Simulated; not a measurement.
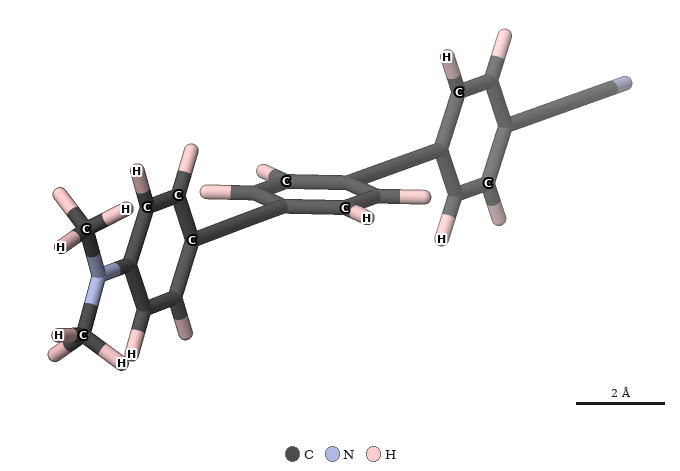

**Figure 1.** The structure as given in the input (stick view, seen at a tilt). Bond lengths as drawn: C–C 1.22 to 1.42 Å, C–H 1.09 to 1.11 Å and C–N 1.17 to 1.45 Å.

**Molecular dynamics of C27H18N2 (part 1 of 3)**

- system: C27H18N2
- method: UKS PBE/def2-SVP

The geometry comes from this level: r2SCAN-D4/def2-SVP.

### Log
```
Functional definition: PBE
  name "PBE"
  cite "Perdew, Burke & Ernzerhof, Phys. Rev. Lett. 77, 3865 (1996) doi:10.1103/PhysRevLett.77.3865"
  parent pbe
  parameter kappa = 0.804
  parameter beta = 0.06672455060314922
  exchange = pbe_x(kappa = kappa, mu = beta*pi^2/3)
  correlation = pbe_c(beta = beta)
these checks for a lower state are left out or cut short: starts
2503 factors; integrals over basis functions are off by at most 2.3e-1 eV
mean field evaluation 1: about -31168.5679 eV, gradient 8.0e1 eV
mean field evaluation 2: about -31150.3925 eV, gradient 1.0e2 eV
mean field evaluation 4: about -31204.2158 eV, gradient 1.5e1 eV
mean field evaluation 8: about -31205.2314 eV, gradient 3.3e-1 eV
mean field evaluation 16: about -31205.2185 eV, gradient 2.1e-3 eV
mean field -31205.21850663 eV, -1146.7706284617 hartree, gradient 8.1e-6 eV, S^2 0.000000; 0 other end points of the search recorded, 0 dependent functions left out
the calculation of the forces begins
reference -31205.21859260 eV, -1146.7706316211 hartree; 97, 97 occupied and 399, 399 virtual orbitals, 2503 factors
md step     0: t =     0.00 fs  T =   685.1 K  F+E_penalty+E_count = -31205.21850663 eV  E_kin = 4.162172 eV  (44 SCF iters)
these checks for a lower state are left out or cut short: starts, cluster_reference, orbital_swaps, neighbouring_geometries, increment
2503 factors; integrals over basis functions are off by at most 2.3e-1 eV
mean field -31205.13426464 eV, -1146.7675326256 hartree, gradient 1.6e-5 eV, S^2 0.000000; 0 other end points of the search recorded, 0 dependent functions left out
[... from here on the field's lines of each further geometry are left out, up to the last ...]
md step     1: t =     0.50 fs  T =   668.8 K  F+E_penalty+E_count = -31205.13426464 eV  E_kin = 4.062918 eV  (42 SCF iters)
md step     2: t =     1.00 fs  T =   632.5 K  F+E_penalty+E_count = -31204.90976045 eV  E_kin = 3.842345 eV  (42 SCF iters)
md step     3: t =     1.50 fs  T =   609.5 K  F+E_penalty+E_count = -31204.60926281 eV  E_kin = 3.703002 eV  (42 SCF iters)
md step     4: t =     2.00 fs  T =   562.7 K  F+E_penalty+E_count = -31204.30840127 eV  E_kin = 3.418725 eV  (42 SCF iters)
md step     5: t =     2.50 fs  T =   512.0 K  F+E_penalty+E_count = -31204.05897438 eV  E_kin = 3.110476 eV  (43 SCF iters)
md step     6: t =     3.00 fs  T =   478.9 K  F+E_penalty+E_count = -31203.86728991 eV  E_kin = 2.909168 eV  (42 SCF iters)
md step     7: t =     3.50 fs  T =   449.7 K  F+E_penalty+E_count = -31203.71581930 eV  E_kin = 2.732129 eV  (42 SCF iters)
md step     8: t =     4.00 fs  T =   440.9 K  F+E_penalty+E_count = -31203.58307904 eV  E_kin = 2.678397 eV  (43 SCF iters)
md step     9: t =     4.50 fs  T =   436.8 K  F+E_penalty+E_count = -31203.45069866 eV  E_kin = 2.653818 eV  (42 SCF iters)
md step    10: t =     5.00 fs  T =   421.5 K  F+E_penalty+E_count = -31203.31137072 eV  E_kin = 2.560850 eV  (42 SCF iters)
md step    11: t =     5.50 fs  T =   394.8 K  F+E_penalty+E_count = -31203.15606605 eV  E_kin = 2.398210 eV  (41 SCF iters)
md step    12: t =     6.00 fs  T =   367.2 K  F+E_penalty+E_count = -31202.98485569 eV  E_kin = 2.230937 eV  (40 SCF iters)
md step    13: t =     6.50 fs  T =   347.7 K  F+E_penalty+E_count = -31202.80541946 eV  E_kin = 2.112496 eV  (42 SCF iters)
md step    14: t =     7.00 fs  T =   322.6 K  F+E_penalty+E_count = -31202.62557805 eV  E_kin = 1.960136 eV  (41 SCF iters)
the calculation of the forces begins
reference -31202.47277929 eV, -1146.6697248434 hartree; 97, 97 occupied and 399, 399 virtual orbitals, 2503 factors
these checks for a lower state are left out or cut short: starts
2503 factors; integrals over basis functions are off by at most 2.6e-1 eV
mean field -31202.47269233 eV, -1146.6697216476 hartree, gradient 2.3e-5 eV, S^2 0.000000; 0 other end points of the search recorded, 0 dependent functions left out
the calculation of the forces begins
reference -31202.47277929 eV, -1146.6697248434 hartree; 97, 97 occupied and 399, 399 virtual orbitals, 2503 factors
md step    15: t =     7.50 fs  T =   303.2 K  F+E_penalty+E_count = -31202.47269233 eV  E_kin = 1.842179 eV  (24 SCF iters)
```

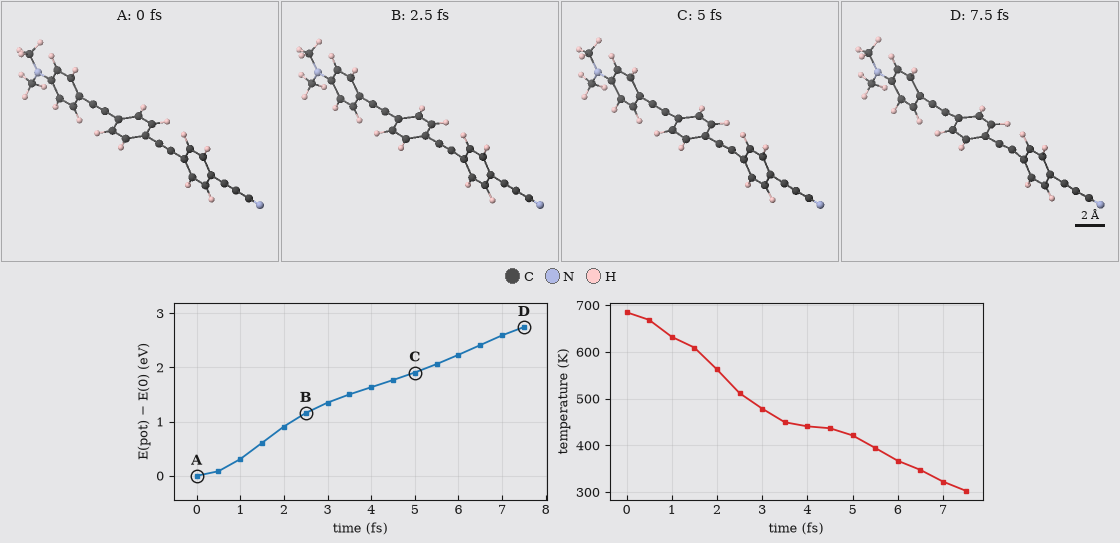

**Figure 2.** Frames of the molecular dynamics (ball-and-stick, seen at a tilt) above the curves, on which the letters mark them. The trajectory kept here has 16 frames over 7.5 fs. The temperature starts at 685 K, ranges from 303 to 685 K and averages 379 K over the second half. The potential energy ends 2.746 eV above its first value. After an unweighted best fit of the last frame on the first, the root-mean-square displacement is 0.12 Å, and H36 has moved furthest (0.32 Å).

```
Total energy: -31202.47277929 eV, -1146.6697248434 hartree
Atom 0 at    -9.327786     0.699537    -1.760301 Å, force     1.040733    -1.210164     1.632913 eV/Å
Atom 1 at    -8.680177     0.470381    -0.389490 Å, force     0.032365    -0.733181     0.605929 eV/Å
Atom 2 at    -9.489082     0.436016     0.897013 Å, force     0.510049     0.147336    -1.830365 eV/Å
Atom 3 at    -7.265190     0.363998    -0.267097 Å, force    -2.510816    -0.801545    -0.138265 eV/Å
Atom 4 at    -6.548952     0.154468     0.986111 Å, force    -4.772777     2.412549     1.588321 eV/Å
Atom 5 at    -5.215854     0.163532     1.015479 Å, force     3.156261    -0.999333     0.220958 eV/Å
Atom 6 at    -4.479442     0.100525    -0.179023 Å, force     0.743561     1.259106    -2.175292 eV/Å
Atom 7 at    -3.034954     0.141707    -0.161563 Å, force     0.730236    -0.808047     0.593729 eV/Å
Atom 8 at    -1.798265     0.002670     0.007814 Å, force    -1.706987     0.519904    -1.327960 eV/Å
Atom 9 at    -0.377090    -0.037363    -0.122318 Å, force    -0.765781    -2.058149     1.271714 eV/Å
Atom 10 at     0.365819     1.103232     0.042796 Å, force     2.505248     1.237374     0.413228 eV/Å
Atom 11 at     1.806961     1.073446     0.192210 Å, force    -3.298082    -0.166098    -0.843897 eV/Å
Atom 12 at     2.462484    -0.122849     0.123868 Å, force    -0.217283    -1.662821    -0.288718 eV/Å
Atom 13 at     3.869957    -0.224598     0.163267 Å, force     0.563978    -0.391281    -0.002397 eV/Å
Atom 14 at     5.094460    -0.389489     0.162871 Å, force    -1.249380     0.807306     0.617259 eV/Å
Atom 15 at     6.485073    -0.301588     0.320142 Å, force     0.343641    -0.739629    -1.610339 eV/Å
Atom 16 at     7.244181    -0.289044    -0.866936 Å, force     0.244232     0.854444    -1.723353 eV/Å
Atom 17 at     8.677185    -0.258216    -0.904184 Å, force    -3.897963    -0.504153     2.900348 eV/Å
Atom 18 at     9.250020    -0.412551     0.369561 Å, force     2.322477    -0.231093     1.113505 eV/Å
Atom 19 at    10.715022    -0.499808     0.475239 Å, force    -0.576485     0.308473    -0.007503 eV/Å
Atom 20 at    11.959799    -0.510558     0.544805 Å, force    -1.311293    -0.105334    -0.276390 eV/Å
Atom 21 at    13.318588    -0.586331     0.547595 Å, force     1.230435    -0.096011     0.316279 eV/Å
Atom 22 at    14.504805    -0.666840     0.600865 Å, force    -0.866399     0.089506    -0.139401 eV/Å
Atom 23 at     8.473041    -0.507552     1.615075 Å, force     1.766023     0.571327    -3.864429 eV/Å
Atom 24 at     7.135565    -0.397759     1.545796 Å, force    -1.675856    -0.419337     1.447272 eV/Å
Atom 25 at     1.647517    -1.295579     0.015801 Å, force     1.866796    -3.630160     0.781759 eV/Å
Atom 26 at     0.287300    -1.338938    -0.051201 Å, force    -2.804140     0.887972    -0.103355 eV/Å
Atom 27 at    -5.191725     0.304567    -1.462424 Å, force     2.443080    -0.724482     2.080599 eV/Å
Atom 28 at    -6.564993     0.345205    -1.489600 Å, force     1.447192     0.652828    -0.201792 eV/Å
Atom 29 at    -8.885250     1.654111    -2.059651 Å, force    -0.287435     0.383505    -0.852328 eV/Å
Atom 30 at   -10.404701     0.750025    -1.583245 Å, force    -0.412444     0.386745     0.056840 eV/Å
Atom 31 at    -9.203683    -0.123885    -2.572388 Å, force     0.347306     0.848726     1.207704 eV/Å
Atom 32 at    -9.198335     1.353224     1.450171 Å, force    -0.240817    -0.120104     0.412206 eV/Å
Atom 33 at   -10.590658     0.493533     0.646458 Å, force     0.773743    -0.192369     0.228890 eV/Å
Atom 34 at    -9.226594    -0.483742     1.495080 Å, force    -0.309017     0.465346    -0.276291 eV/Å
Atom 35 at    -7.050909     0.488085     2.032183 Å, force     0.591684    -1.200496    -2.289756 eV/Å
Atom 36 at    -4.645926     0.118726     1.971063 Å, force    -0.316149     0.109457    -0.288915 eV/Å
Atom 37 at    -0.148762     2.053378     0.162838 Å, force    -0.175611     0.440142    -0.118823 eV/Å
Atom 38 at     2.363912     1.954809     0.259471 Å, force     0.956869     1.951563     0.307973 eV/Å
Atom 39 at     6.619117    -0.193234    -1.820022 Å, force     0.951195    -0.208959     0.853887 eV/Å
Atom 40 at     9.107573    -0.166051    -1.842349 Å, force     1.678012     0.131082    -1.943801 eV/Å
Atom 41 at     9.043050    -0.621379     2.472412 Å, force     1.088204    -0.316261     2.295204 eV/Å
Atom 42 at     6.516999    -0.520432     2.444957 Å, force    -0.014048     0.187616     0.162012 eV/Å
Atom 43 at     2.150091    -2.344411     0.164147 Å, force    -0.417930     1.751876    -0.443645 eV/Å
Atom 44 at    -0.483996    -2.228500     0.050308 Å, force     2.027089     1.204870    -0.376750 eV/Å
Atom 45 at    -4.536948     0.444603    -2.350347 Å, force    -0.466667    -0.206184     0.130797 eV/Å
Atom 46 at    -6.904137     0.579037    -2.494367 Å, force    -1.067047    -0.083863    -0.115561 eV/Å
Dipole moment:    -2.420163     0.275084    -0.103658 e Å
Checks for a lower state left out: starts
```

Run time: the run behind this (47 atoms in its input) took 66 s (wall time) on one NVIDIA H100 GPU, with 2 threads of AMD EPYC 7R13. The command was `dft run in.yaml --threads 2 --pin off --events-out ev --progress --plain --max-ram 22528MiB --backend cuda --devices 0, --max-vram 18GiB`. The host and GPU were shared, and the program was a development build.
